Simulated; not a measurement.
# B_i (void) (+1) in a 54-atom cell of MgO (Fm-3m)

One charge state (+1) of a interstitial in MgO (Fm-3m), run in a cell of 54 host atoms with 1 B put in.

Method: plane-wave PAW DFT, r2SCAN; relaxation and single points of a defect supercell at fixed charge in a uniform background.

## 1. Starting point

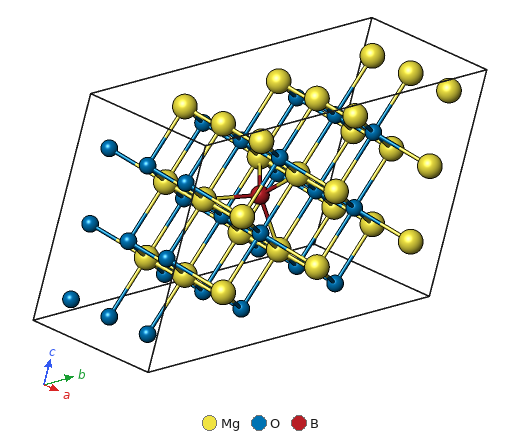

The cell as given, slightly off an axis (magnesium yellow, oxygen blue, boron red). Bonds to atoms that aren't drawn are left out.

The cell holds 55 atoms: 27 Mg, 27 O and 1 B. Its edges and angles: a = 8.925 Å, b = 8.925 Å, c = 8.925 Å, α = 60.0°, β = 60.0°, γ = 60.0°. It derives from MgO (space group Fm-3m). Nearest the centre at fractional (0.250, 0.250, 0.917): B55 at 0.00 Å, Mg25 at 1.82 Å, O2 at 1.82 Å, Mg19 at 1.82 Å, O24 at 1.82 Å, O12 at 1.82 Å, Mg7 at 1.82 Å, Mg29 at 1.82 Å. The cell carries charge +1.

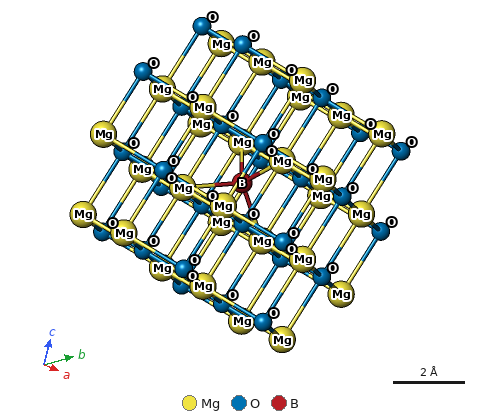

The atoms within 5 Å of the centre.

Screening for the image-charge correction: ε∞ = 3.24, ε0 = 10.37, from a response run on this crystal (DFPT, PBEsol) at that run's own cell.

The cell's shortest repeat is 8.9 Å.

## 2. Geometry, r2SCAN

Each atom starts 0.05 Å or so off its site in a random direction: a symmetric start keeps its symmetry, and would miss off-centre moves and Jahn–Teller distortions. Forces are taken at one point at (¼, ¼, ¼). The cell holds 1 electron fewer than the neutral one, with a uniform background that keeps it neutral on the whole.

The input, qp1.relax/input.yaml:

```yaml
crystal:
  lattice:
    - [0.0, 6.31124291, 6.31124291]
    - [6.31124291, 0.0, 6.31124291]
    - [6.31124291, 6.31124291, 0.0]
  atoms:
    - { symbol: Mg, position: [0.0, 0.0, 0.0] }
    - { symbol: O, position: [0.16666667, 0.16666667, 0.16666667] }
    - { symbol: Mg, position: [0.0, 0.0, 0.33333333] }
    - { symbol: O, position: [0.16666667, 0.16666667, 0.5] }
    - { symbol: Mg, position: [0.0, 0.0, 0.66666667] }
    - { symbol: O, position: [0.16666667, 0.16666667, 0.83333333] }
    - { symbol: Mg, position: [0.0, 0.33333333, 0.0] }
    - { symbol: O, position: [0.16666667, 0.5, 0.16666667] }
    - { symbol: Mg, position: [0.0, 0.33333333, 0.33333333] }
    - { symbol: O, position: [0.16666667, 0.5, 0.5] }
    - { symbol: Mg, position: [0.0, 0.33333333, 0.66666667] }
    - { symbol: O, position: [0.16666667, 0.5, 0.83333333] }
    - { symbol: Mg, position: [0.0, 0.66666667, 0.0] }
    - { symbol: O, position: [0.16666667, 0.83333333, 0.16666667] }
    - { symbol: Mg, position: [0.0, 0.66666667, 0.33333333] }
    - { symbol: O, position: [0.16666667, 0.83333333, 0.5] }
    - { symbol: Mg, position: [0.0, 0.66666667, 0.66666667] }
    - { symbol: O, position: [0.16666667, 0.83333333, 0.83333333] }
    - { symbol: Mg, position: [0.33333333, 0.0, 0.0] }
    - { symbol: O, position: [0.5, 0.16666667, 0.16666667] }
    - { symbol: Mg, position: [0.33333333, 0.0, 0.33333333] }
    - { symbol: O, position: [0.5, 0.16666667, 0.5] }
    - { symbol: Mg, position: [0.33333333, 0.0, 0.66666667] }
    - { symbol: O, position: [0.5, 0.16666667, 0.83333333] }
    - { symbol: Mg, position: [0.33333333, 0.33333333, 0.0] }
    - { symbol: O, position: [0.5, 0.5, 0.16666667] }
    - { symbol: Mg, position: [0.33333333, 0.33333333, 0.33333333] }
    - { symbol: O, position: [0.5, 0.5, 0.5] }
    - { symbol: Mg, position: [0.33333333, 0.33333333, 0.66666667] }
    - { symbol: O, position: [0.5, 0.5, 0.83333333] }
    - { symbol: Mg, position: [0.33333333, 0.66666667, 0.0] }
    - { symbol: O, position: [0.5, 0.83333333, 0.16666667] }
    - { symbol: Mg, position: [0.33333333, 0.66666667, 0.33333333] }
    - { symbol: O, position: [0.5, 0.83333333, 0.5] }
    - { symbol: Mg, position: [0.33333333, 0.66666667, 0.66666667] }
    - { symbol: O, position: [0.5, 0.83333333, 0.83333333] }
    - { symbol: Mg, position: [0.66666667, 0.0, 0.0] }
    - { symbol: O, position: [0.83333333, 0.16666667, 0.16666667] }
    - { symbol: Mg, position: [0.66666667, 0.0, 0.33333333] }
    - { symbol: O, position: [0.83333333, 0.16666667, 0.5] }
    - { symbol: Mg, position: [0.66666667, 0.0, 0.66666667] }
    - { symbol: O, position: [0.83333333, 0.16666667, 0.83333333] }
    - { symbol: Mg, position: [0.66666667, 0.33333333, 0.0] }
    - { symbol: O, position: [0.83333333, 0.5, 0.16666667] }
    - { symbol: Mg, position: [0.66666667, 0.33333333, 0.33333333] }
    - { symbol: O, position: [0.83333333, 0.5, 0.5] }
    - { symbol: Mg, position: [0.66666667, 0.33333333, 0.66666667] }
    - { symbol: O, position: [0.83333333, 0.5, 0.83333333] }
    - { symbol: Mg, position: [0.66666667, 0.66666667, 0.0] }
    - { symbol: O, position: [0.83333333, 0.83333333, 0.16666667] }
    - { symbol: Mg, position: [0.66666667, 0.66666667, 0.33333333] }
    - { symbol: O, position: [0.83333333, 0.83333333, 0.5] }
    - { symbol: Mg, position: [0.66666667, 0.66666667, 0.66666667] }
    - { symbol: O, position: [0.83333333, 0.83333333, 0.83333333] }
    - { symbol: B, position: [0.25, 0.25, 0.916667] }
  host:
    repeats: [3, 3, 3]
    atoms:
      - { symbol: Mg, position: [0.0, 0.0, 0.0] }
      - { symbol: O, position: [0.5, 0.5, 0.5] }
total_charge: 1
basis:
  ecutwfc: 500
  xc_grid: 2
hamiltonian:
  xc: r2scan
  pseudopotentials: { kind: paw, paw: { folder: soft_1 } }
kpoints:
  mp_grid: { grid: [1, 1, 1], shift: [0.25, 0.25, 0.25] }
scf:
  occupations: { method: fixed }
  max_iter: 80
output:
  forces: true
  charged_corrections:
    epsilon: 3.24
    static_epsilon: 10.37
    defect_position: [0.25, 0.25, 0.916667]
relax:
  f_tol: 0.02
  max_steps: 80
  random_displacement: { amplitude: 0.05, seed: 2707 }
checkpoint:
  write: "../qp1.relax.run"
  compress: false
  write_wavefunctions: true
  write_every: 100000
```

On the command line:

```console
$ dft run input.yaml --threads 4 --pin off --max-ram 7536MiB --backend cpu --events-out ev --progress --plain --runs-dir out
```

Numbers of over 12 decimals in the logs are rounded to 6 here.

What it wrote:

```text
[... repeated set-up lines and file paths are left out, and long positions are rounded to six places ...]
Engine: dft, aarch64-unknown-linux-gnu
Pseudopotentials: kind: paw
Pseudopotential: Mg, paw, valence charge 10, recommended cutoff 500 eV (meta_gga), soft_1/Mg.paw
Pseudopotential: O, paw, valence charge 6, recommended cutoff 500 eV (meta_gga), soft_1/O.paw
Pseudopotential: B, paw, valence charge 3, recommended cutoff 500 eV (meta_gga), soft_1/B.paw
Functional definition: r2SCAN
  parameter k0 = 0.174
  parameter k1 = 0.065
  parameter a1 = 4.9479
  exchange = r2scan_x(k0 = k0, k1 = k1, a1 = a1)
  correlation = r2scan_c
Crystal: 55 atoms, lattice volume = 502.776 Å³
Basis set: ecut = 500 eV, 12675 PW (Γ), exchange–correlation on 144×144×144 points (8 copies of the dense FFT grid, shifted against one another)
Bands: 272, of which v1, the nominal top of the filled ones, is band 217 counted from 1 (216 counted from 0)
Symmetry: 1 space group operations
k-points: 1
Non-local potential: Mg, projectors of the file, l = 0: 3, l = 1: 2, l = 2: 1
Non-local potential: O, projectors of the file, l = 0: 2, l = 1: 2, l = 2: 1
Non-local potential: B, projectors of the file, l = 0: 2, l = 1: 2, l = 2: 1
PAW form: soft (Blöchl's): semilocal exchange-correlation on the pseudo side does not see the compensation charge
PAW frozen core: Mg, regenerated for the run's functional (the file was generated under x = pbe(κ = 0.804, μ = 0.219515), c = pbe(β = 0.066725))
PAW frozen core: O, regenerated for the run's functional (the file was generated under x = pbe(κ = 0.804, μ = 0.219515), c = pbe(β = 0.066725))
PAW frozen core: B, regenerated for the run's functional (the file was generated under x = pbe(κ = 0.804, μ = 0.219515), c = pbe(β = 0.066725))
PAW one-centre angular grid: Mg, 302 points (default); XC on 224 Gauss nodes
PAW one-centre angular grid: O, 302 points (default); XC on 160 Gauss nodes
PAW one-centre angular grid: B, 302 points (default); XC on 223 of its mesh's 2233 points in the sphere
Initial density: superposition of atomic densities (chi_scale 0.1, normalization cell, long waves kept (reshape's long-wave potential 0.09 eV rms))
Initial wavefunctions: pseudopotential atomic-orbital guess
Functional: x = r2scan, c = r2scan; τ floored in thin density (d = 2e-4 eV/Å³)
SCF iter   1: F=—  HF=-67595.023621 eV  |F-HF|=—  |Δ(HF+E_count)|=         —  Δρ=8.69e-2  dr2=2.29e1  dr2_τ=2.00e0  ethr=3.10e-3  ⟨swp⟩=5.0  Hψ=785  notcnv=0  defer=53
preconditioner: auto → Resta (q_TF=auto, 2.662 Å⁻¹)  ε∞=3.1  [insulator: Δε(μ)=1.497 eV  Ē_g=16.908 eV  n_scr=168 (ndim 8)  ℏωp=24.5 eV  f_vac=0.000  ε∞_Penn≈3.1]
SCF iter   2: F=—  HF=-67600.503457 eV  |F-HF|=—  |Δ(HF+E_count)|=    5.48e0  Δρ=4.35e-2  dr2=6.08e0  dr2_τ=3.37e-1  ethr=3.10e-3  ⟨swp⟩=2.0  Hψ=484  notcnv=0  defer=52
SCF iter   3: F=—  HF=-67604.280397 eV  |F-HF|=—  |Δ(HF+E_count)|=    3.78e0  Δρ=1.78e-2  dr2=1.23e0  dr2_τ=1.68e-1  ethr=1.40e-3  ⟨swp⟩=2.0  Hψ=405  notcnv=0  defer=52
SCF iter   4: F=—  HF=-67604.473662 eV  |F-HF|=—  |Δ(HF+E_count)|=   1.93e-1  Δρ=6.89e-3  dr2=2.10e-1  dr2_τ=2.12e-2  ethr=2.82e-4  ⟨swp⟩=3.0  Hψ=404  notcnv=0  defer=53
SCF iter   5: F=—  HF=-67604.498669 eV  |F-HF|=—  |Δ(HF+E_count)|=   2.50e-2  Δρ=2.61e-3  dr2=2.90e-2  dr2_τ=3.79e-3  ethr=4.85e-5  ⟨swp⟩=3.0  Hψ=334  notcnv=0  defer=53
SCF iter   6: F=—  HF=-67604.498772 eV  |F-HF|=—  |Δ(HF+E_count)|=   1.03e-4  Δρ=7.10e-4  dr2=1.40e-3  dr2_τ=1.11e-4  ethr=6.68e-6  ⟨swp⟩=3.0  Hψ=334  notcnv=0  defer=53
SCF iter   7: F=—  HF=-67604.501605 eV  |F-HF|=—  |Δ(HF+E_count)|=   2.83e-3  Δρ=3.98e-4  dr2=7.26e-4  dr2_τ=6.78e-5  ethr=3.23e-7  ⟨swp⟩=2.0  Hψ=383  notcnv=0  defer=53
SCF iter   8: F=—  HF=-67604.501559 eV  |F-HF|=—  |Δ(HF+E_count)|=   4.63e-5  Δρ=5.73e-5  dr2=1.17e-5  dr2_τ=1.51e-6  ethr=1.67e-7  ⟨swp⟩=2.0  Hψ=332  notcnv=0  defer=53
SCF iter   9: F=-67604.501571 eV  HF=-67604.501569 eV  |F-HF|=1.36e-6  |Δ(HF+E_count)|=   1.07e-5  Δρ=2.21e-5  dr2=1.09e-6  dr2_τ=2.19e-7  ethr=2.30e-9  ⟨swp⟩=4.0  Hψ=792  notcnv=0
SCF 1 converged in 9 iterations: F = -67604.501571 eV  dr2 = 1.09e-6
  greatest PAW one-centre occupation: 1.000 electrons in one spin orbital (limit 2), on the Mg atom at site 24 (counted from 0), in its partial waves of l = 0
relax step   1: F+E_penalty+E_count = -67604.50157086 eV  Δ(F+E_penalty+E_count) = +0.000e0 eV  max|allowed force component| = 5.640e0 eV/Å  Δτ_max = 0.0000 Å  (9 SCF iters, dr2 threshold 1.00e-5 eV, accepted)
[... the SCF cycles and remarks between the steps are left out from here to the last step ...]
relax step   2: F+E_penalty+E_count = -67607.98526416 eV  Δ(F+E_penalty+E_count) = -3.484e0 eV  max|allowed force component| = 3.308e0 eV/Å  Δτ_max = 0.1120 Å  (6 SCF iters, dr2 threshold 1.00e-4 eV, accepted)
relax step   3: F+E_penalty+E_count = -67610.55225732 eV  Δ(F+E_penalty+E_count) = -2.567e0 eV  max|allowed force component| = 1.852e0 eV/Å  Δτ_max = 0.2000 Å  (7 SCF iters, dr2 threshold 1.00e-4 eV, accepted)
relax step   4: F+E_penalty+E_count = -67611.76748600 eV  Δ(F+E_penalty+E_count) = -1.215e0 eV  max|allowed force component| = 2.004e0 eV/Å  Δτ_max = 0.1959 Å  (6 SCF iters, dr2 threshold 1.00e-4 eV, accepted)
relax step   5: F+E_penalty+E_count = -67612.08247154 eV  Δ(F+E_penalty+E_count) = -3.150e-1 eV  max|allowed force component| = 8.159e-1 eV/Å  Δτ_max = 0.0673 Å  (6 SCF iters, dr2 threshold 1.00e-4 eV, accepted)
relax step   6: F+E_penalty+E_count = -67612.27453279 eV  Δ(F+E_penalty+E_count) = -1.921e-1 eV  max|allowed force component| = 8.559e-1 eV/Å  Δτ_max = 0.0993 Å  (6 SCF iters, dr2 threshold 1.00e-4 eV, accepted)
relax step   7: F+E_penalty+E_count = -67612.26356137 eV  Δ(F+E_penalty+E_count) = +1.097e-2 eV  max|allowed force component| = 1.082e0 eV/Å  Δτ_max = 0.1988 Å  (7 SCF iters, dr2 threshold 1.00e-4 eV, rejected (line search))
relax step   8: F+E_penalty+E_count = -67612.44070883 eV  Δ(F+E_penalty+E_count) = -1.662e-1 eV  max|allowed force component| = 3.644e-1 eV/Å  Δτ_max = 0.0994 Å  (8 SCF iters, accepted)
relax step   9: F+E_penalty+E_count = -67612.41386270 eV  Δ(F+E_penalty+E_count) = +2.685e-2 eV  max|allowed force component| = 7.215e-1 eV/Å  Δτ_max = 0.0734 Å  (5 SCF iters, dr2 threshold 2.41e-5 eV, rejected (line search))
relax step  10: F+E_penalty+E_count = -67612.45498720 eV  Δ(F+E_penalty+E_count) = -1.428e-2 eV  max|allowed force component| = 1.378e-1 eV/Å  Δτ_max = 0.0226 Å  (7 SCF iters, accepted)
relax step  11: F+E_penalty+E_count = -67612.45536645 eV  Δ(F+E_penalty+E_count) = -3.792e-4 eV  max|allowed force component| = 2.197e-1 eV/Å  Δτ_max = 0.0500 Å  (6 SCF iters, dr2 threshold 2.72e-6 eV, accepted)
relax step  12: F+E_penalty+E_count = -67612.45057960 eV  Δ(F+E_penalty+E_count) = +4.787e-3 eV  max|allowed force component| = 5.990e-1 eV/Å  Δτ_max = 0.0750 Å  (6 SCF iters, dr2 threshold 6.90e-6 eV, rejected (line search))
relax step  13: F+E_penalty+E_count = -67612.46417829 eV  Δ(F+E_penalty+E_count) = -8.812e-3 eV  max|allowed force component| = 6.268e-2 eV/Å  Δτ_max = 0.0339 Å  (7 SCF iters, accepted)
relax step  14: F+E_penalty+E_count = -67612.46585175 eV  Δ(F+E_penalty+E_count) = -1.673e-3 eV  max|allowed force component| = 1.420e-2 eV/Å  Δτ_max = 0.0375 Å  (6 SCF iters, accepted)
relax step  15: F+E_penalty+E_count = -67612.46642302 eV  Δ(F+E_penalty+E_count) = -5.713e-4 eV  max|allowed force component| = 2.446e-2 eV/Å  Δτ_max = 0.0328 Å  (6 SCF iters, accepted)
relax step  16: F+E_penalty+E_count = -67612.46262243 eV  Δ(F+E_penalty+E_count) = +3.801e-3 eV  max|allowed force component| = 1.545e-1 eV/Å  Δτ_max = 0.0844 Å  (8 SCF iters, rejected (line search))
SCF iter   1: F=—  HF=-67612.463213 eV  |F-HF|=—  |Δ(HF+E_count)|=         —  Δρ=2.97e-3  dr2=3.03e-2  dr2_τ=1.30e-1  ethr=7.26e-5  ⟨swp⟩=5.0  Hψ=486  notcnv=0  defer=53
SCF iter   2: F=—  HF=-67612.465437 eV  |F-HF|=—  |Δ(HF+E_count)|=   2.22e-3  Δρ=1.54e-3  dr2=7.56e-3  dr2_τ=3.64e-4  ethr=6.97e-6  ⟨swp⟩=2.0  Hψ=401  notcnv=0  defer=53
SCF iter   3: F=—  HF=-67612.466031 eV  |F-HF|=—  |Δ(HF+E_count)|=   5.94e-4  Δρ=3.58e-4  dr2=4.65e-4  dr2_τ=8.39e-5  ethr=1.74e-6  ⟨swp⟩=2.0  Hψ=435  notcnv=0  defer=53
SCF iter   4: F=—  HF=-67612.466068 eV  |F-HF|=—  |Δ(HF+E_count)|=   3.70e-5  Δρ=1.09e-4  dr2=3.68e-5  dr2_τ=4.76e-6  ethr=1.07e-7  ⟨swp⟩=2.0  Hψ=433  notcnv=0  defer=51
SCF iter   5: F=—  HF=-67612.466661 eV  |F-HF|=—  |Δ(HF+E_count)|=   5.93e-4  Δρ=3.52e-5  dr2=4.26e-6  dr2_τ=4.34e-7  ethr=8.49e-9  ⟨swp⟩=2.0  Hψ=331  notcnv=0  defer=50
SCF iter   6: F=—  HF=-67612.466663 eV  |F-HF|=—  |Δ(HF+E_count)|=   1.94e-6  Δρ=7.33e-6  dr2=2.09e-7  dr2_τ=1.81e-8  ethr=9.82e-10  ⟨swp⟩=2.0  Hψ=331  notcnv=0  defer=50
SCF iter   7: F=-67612.466663 eV  HF=-67612.466663 eV  |F-HF|=3.85e-8  |Δ(HF+E_count)|=   4.95e-8  Δρ=4.36e-6  dr2=6.42e-8  dr2_τ=8.02e-9  ethr=2.30e-11  ⟨swp⟩=4.0  Hψ=819  notcnv=0
SCF 17 converged in 7 iterations: F = -67612.466663 eV  dr2 = 6.42e-8
relax step  17: F+E_penalty+E_count = -67612.46666273 eV  Δ(F+E_penalty+E_count) = -2.397e-4 eV  max|allowed force component| = 1.787e-2 eV/Å  Δτ_max = 0.0406 Å  (7 SCF iters, accepted)
NSCF: frozen V_eff on 1 k-points
the band table was solved once a step of the walk had ended and its energy, with any forces and stress, was formed, with the checks that follow a solve (1130 applications of the Hamiltonian). They found nothing against the state; [...]
iter 1 solved again at ethr=1.48e-11 eV; its pass at ethr=3.10e-3 eV (dr2=6.41e-8 eV) is discarded
SCF iter   1: F=—  HF=-67612.466663 eV  |F-HF|=—  |Δ(HF+E_count)|=         —  Δρ=4.35e-6  dr2=6.41e-8  dr2_τ=8.01e-9  ethr=1.48e-11  ⟨swp⟩=1.0  Hψ=755  notcnv=0
SCF iter   2: F=-67612.466663 eV  HF=-67612.466663 eV  |F-HF|=1.44e-9  |Δ(HF+E_count)|=   1.01e-8  Δρ=1.06e-6  dr2=3.76e-9  dr2_τ=1.32e-9  ethr=1.48e-11  ⟨swp⟩=3.0  Hψ=602  notcnv=0
SCF 18 converged in 2 iterations: F = -67612.466663 eV  dr2 = 3.76e-9
NSCF: frozen V_eff on 1 k-points
the band table was solved once a step of the walk had ended and its energy, with any forces and stress, was formed, with the checks that follow a solve (796 applications of the Hamiltonian). They found nothing against the state; [...]
SCF converged after 2 iterations
Free energy (F): -67612.466663 eV
Harris-Foulkes:  -67612.466663 eV  (|F-HF|=1.44e-9)
Internal energy: -67612.466663 eV  (E = F + TS)
E sigma→0 (E₀):  -67612.466663 eV
Fermi energy:    11.798854 eV
--- Per-component energies (eV) ---
  E_band       = -8362.090865
  E_kinetic    = 6660.109029
  E_local      = -45873.350095  (includes V_loc(G=0)·N_el)
  E_nonlocal   = 6669.392621
  E_hartree    = 15296.176003
  E_xc         = -2692.858867
  E_vxc        = -3875.022792  (∫ρ·V_xc dr)
  E_paw        = -12746.589631  (= ΣΔE_a)
  E_vpaw       = -2782.328728  (= ΣTr[D̂ρ^β])
  E_aug_tail   = 0.006920  (compensation charges beyond the density's cutoff)
  E_vtau       = 246.750112  (kinetic-family band-sum trace: ∫τ·v_τ [+ j·A + Jᵃ·Aᵃ] dr)
  E_ewald      = -34923.764173
  E_core_change = -1.588470  (= ΣΔE_core)
  E_smearing   = -0.000000  (= −TS)
  E_closure    = 0.000000  (closes the sum)
  E_deformation_potential = 18.608374  (in the stress; not in F)
  Σ components = -67612.466663   (vs F -67612.466663, Δ=0.00e0)
--- Forces (eV/Å), atoms counted from 1 ---
  atom   1  Mg    -0.00416659    -0.00223293     0.00331077
  atom   2  O      0.01373949     0.01056955    -0.01744479
  [... 3 atoms left out ...]
  atom   6  O      0.00025205     0.00038619    -0.00138801
  atom   7  Mg    -0.00568895    -0.00002258     0.00445245
  atom   8  O      0.00254812     0.00197542     0.00230940
  [... 3 atoms left out ...]
  atom  12  O      0.00740405    -0.00346469     0.00397045
  [... 6 atoms left out ...]
  atom  19  Mg    -0.00129758    -0.00670764     0.00507909
  [... 4 atoms left out ...]
  atom  24  O      0.00097549    -0.00032078     0.00125970
  atom  25  Mg    -0.00698328    -0.00708886     0.00367780
  [... 3 atoms left out ...]
  atom  29  Mg    -0.01045963    -0.00573010     0.00997298
  [... 25 atoms left out ...]
  atom  55  B     -0.01222791    -0.01780032     0.00688055
  max |Σ_I F_I| component: 2.36e-2 eV/Å
--- Charged-cell corrections in eV (Makov–Payne, q = +1.000 e, ε = 10.370) ---
  F (periodic)     = -67612.466663  (uncorrected; the corrections below are reported, never added to it)
  E_corr1          = +0.252188  (monopole, q²α_M/2εL)
  F Makov-Payne    = -67612.214475  (F + E_corr1; no measured alignment; for a localised charge, not one spread in a band: unchecked)
  no potential alignment in this run, which stands beside a crystal: run the host's input off dft write-host-input, and read the two finished runs by dft place-levels (neither reads a slab, a wire or a sheet, whose cell leaves a vacuum)
--- Band table (eV) ---
  k-point 0: bands = ["-67.3939", "-67.3881", "-67.3690", "-67.0843", [... 264 left out ...] "21.4586", "21.4742", "21.5111", "21.6718"]
--- Relaxed structure (17 steps of the walk, 13 accepted, 0 SCFs on fresh bases) ---
  F+E_penalty+E_count = -67612.46666273 eV   max|allowed force component| = 1.787e-2 eV/Å
  atoms:
    - { symbol: Mg, position: [-0.004108, -0.004412, 0.005095] }
    - { symbol: O, position: [0.142299, 0.143009, 0.232235] }
    [... 3 atoms left out ...]
    - { symbol: O, position: [0.193126, 0.192210, 0.807777] }
    - { symbol: Mg, position: [-0.009960, 0.323650, 0.027574] }
    - { symbol: O, position: [0.163094, 0.502136, 0.165642] }
    [... 3 atoms left out ...]
    - { symbol: O, position: [0.196555, 0.480021, 0.795720] }
    [... 6 atoms left out ...]
    - { symbol: Mg, position: [0.324185, -0.012000, 0.028393] }
    [... 4 atoms left out ...]
    - { symbol: O, position: [0.482226, 0.196481, 0.792664] }
    - { symbol: Mg, position: [0.328543, 0.328647, 0.030161] }
    [... 3 atoms left out ...]
    - { symbol: Mg, position: [0.358318, 0.358148, 0.591543] }
    [... 25 atoms left out ...]
    - { symbol: B, position: [0.272755, 0.268831, 0.870453] }
```

Run time: 3.2 min. Hardware: 4 threads of Arm Neoverse V1, shared host; peak memory 1.5 GiB; 12 min of CPU time.

(Part 1 of 2 ends here.)

[Logs are printed without paths, hosts, clocks, repeated set-up lines and the standing remarks that a program may print on its own settings, such as how far it seeks lower states.]

[Hosts, paths, dates, database ids (printed as entryN), source tags and the programs' standing remarks are cut or masked in the printed files.]

[A defect's name tells the site on which it was built; relaxed atoms can leave that site.]

[For some hosts the program warned that the k-mesh of the response run may be too coarse for force constants and the static dielectric constant; such warnings are not shown here.]
